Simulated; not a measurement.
# Structure of ZrOs

ZrOs in the cubic space group Pm3̄m; a = 3.247 Å. Cell and atoms were relaxed with PBEsol.

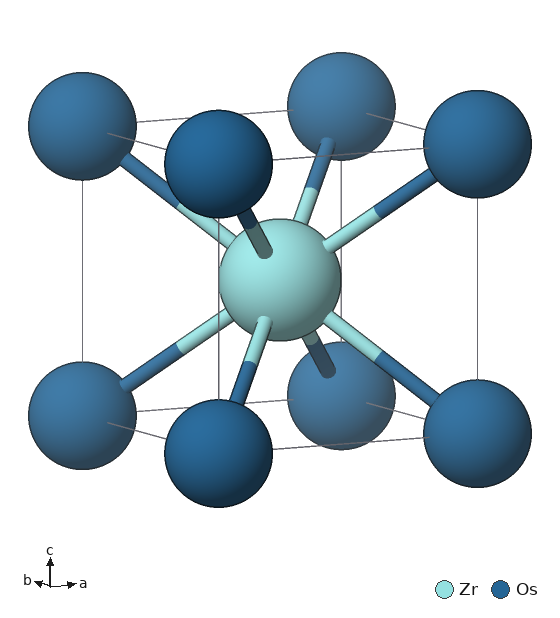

Thin lines mark the conventional cell.

Each Zr has eight Os and six Zr neighbours, eight at 2.81 Å and six at 3.25 Å. Each Os has eight Zr neighbours, 2.81 Å away, at the corners of a regular cube.

With 1 formula unit in a cell of 34.2 Å³ the density is 13.65 g/cm³.

Run time: 10 s on 4 threads of Arm Neoverse N1, shared host (cell relaxation, PBEsol, ZrOs, 2 atoms, k-mesh 14×14×14, cutoff 420 eV).
